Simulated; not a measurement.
# Lattice vibrations of KF along high-symmetry lines

Carobbiite (KF), cubic, space group Fm3̄m (No. 225), with a = 5.398 Å. Frequencies computed with PBE from force constants that density-functional perturbation theory gave on 4 × 4 × 4 wavevectors (a plane-wave cutoff of 420 eV and 8 × 8 × 8 k-points).

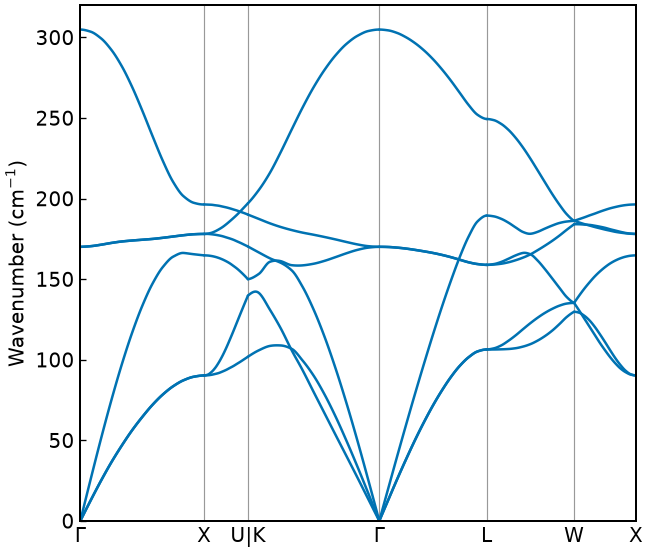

## Exercises

1. What is the highest frequency on the path, in cm⁻¹ and in THz?
2. How many atoms does the primitive cell hold, judging by the number of branches?
3. Which of the acoustic branches coincide along a line from Γ?
4. What do the slopes of the acoustic branches at Γ tell?

## Answers

1. 305 cm⁻¹, which is 9.14 THz.
2. Two: there are 6 branches, three for each atom.
3. Along Γ–X, for example, the two lowest branches coincide: they are the transverse acoustic pair, which reaches 90.3 cm⁻¹ at X.
4. The slopes of the acoustic branches next to Γ give speeds of sound towards X of 2.5 km/s for the two transverse waves and 5.0 km/s for the longitudinal one.

Close to Γ the long-range electric field of the longitudinal optical vibrations matters: towards X the highest mode starts at 305 cm⁻¹, while without that field no zone-centre mode would lie above 170 cm⁻¹.

Cost of the run (DFPT phonons, PBE, KF, 2 atoms, k-mesh 8×8×8, cutoff 420 eV, q-mesh 4×4×4): 84 s of wall time on 2 threads of Arm Neoverse V2, shared host.
